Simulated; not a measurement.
# Magnetic couplings in EuCuAs

EuCuAs in the hexagonal space group P6₃/mmc; a = 4.199 Å and c = 8.334 Å. The couplings belong to the ferromagnetic state, computed with PBEsol+U (a plane-wave cutoff of 420 eV and 10 × 10 × 4 k-points), with U = 6 eV on Eu f; the moments are 6.91 μB on Eu, counted near the atoms alone. They come from small turns of the moments, whose directions were held while everything else could respond. Energies follow E = −Σ J(ij) e(i)·e(j) over all i ≠ j (each pair enters twice) with unit vectors e; J > 0 favours parallel moments.

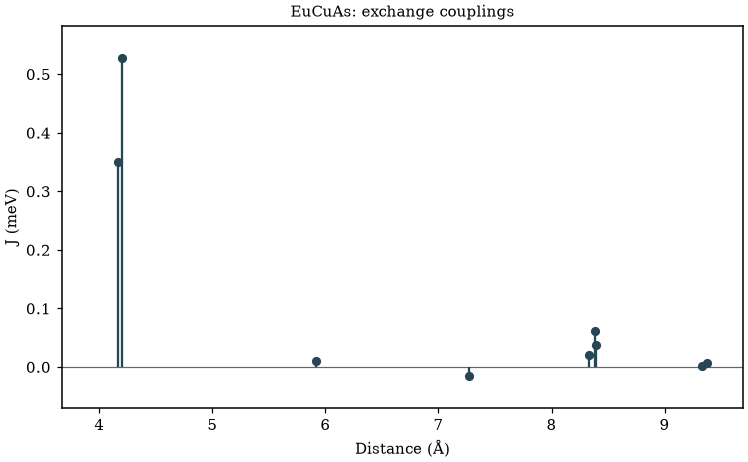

Pairs Eu–Eu at 4.20 Å (6 neighbours) have the strongest coupling: 0.53 meV, which favours parallel moments. That isn't the nearest pair: at 4.17 Å the coupling is 0.35 meV. No pair farther apart than 8.38 Å has more than a tenth of the largest coupling (pairs were taken out to 11.9 Å). As a check, the couplings were set against total energies of other collinear orders: the costliest of the four lies 6.40 meV a magnetic atom above this state in self-consistent runs, and 6.27 meV by the couplings. The real crystal takes a spiral order below about 14.5 K (arXiv:2305.00295); these couplings favour a collinear order instead. The cell is a computed one from the Materials Project, not a measured one.

The larger couplings, nearest first:

| pair | distance (Å) | neighbours | J (meV) |
| --- | --- | --- | --- |
| Eu–Eu | 4.17 | 2 | 0.35 |
| Eu–Eu | 4.20 | 6 | 0.53 |
| Eu–Eu | 8.38 | 12 | 0.06 |
| Eu–Eu | 8.40 | 6 | 0.04 |

What the underlying runs cost (PBEsol+U, spin-polarised, EuCuAs, cutoff 420 eV), all on 4 threads of Arm Neoverse V1, shared host:

| run | atoms | k-mesh | runs | wall time |
| --- | --- | --- | --- | --- |
| SCF | 6 | 10×10×4 | 1 | 50 s |
| SCF | 12 | 10×5×4 | 2 | 5.3 to 5.5 min each |
| SCF | 12 | 10×10×2 | 1 | 3.9 min |
| SCF, exchange couplings and bands, from a saved state | 6 | 10×10×4 | 1 | 25 min |

Each time is that of one step. Some steps read the files of earlier runs, which need not all be listed here.
